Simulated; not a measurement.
# The band structure of LaN

LaN in the tetragonal space group P4/nmm, a = 4.351 Å and c = 3.547 Å. The plot shows bands calculated with the LDA functional (a plane-wave cutoff of 420 eV and 6 × 6 × 8 k-points). Dots are the computed points. Zero is the top of the valence band.

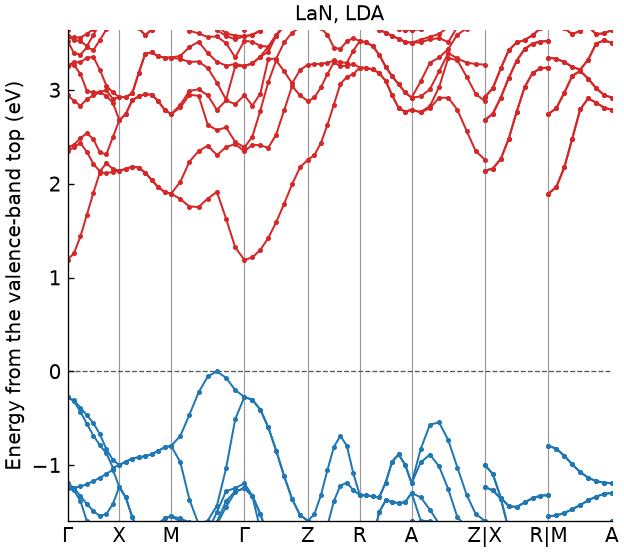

Along this path the valence-band top lies between Γ and M (about 38 % of the way from Γ) and the conduction-band bottom at Γ. That makes an indirect gap of 1.19 eV. Vertical transitions start at 1.46 eV, at Γ. LDA as a rule gives too small a gap, so the measured one is probably larger. LaN normally takes another structure (Fm3̄m).

Run times and hardware (LDA, LaN, 4 atoms, k-mesh 6×6×8, cutoff 420 eV), all on 2 threads of Arm Neoverse V2, shared host:

| run | dense mesh | wall time |
| --- | --- | --- |
| cell relaxation | – | 9.5 s |
| SCF, dense-mesh levels and bands, from a saved state | 14×14×16 | 12 s |
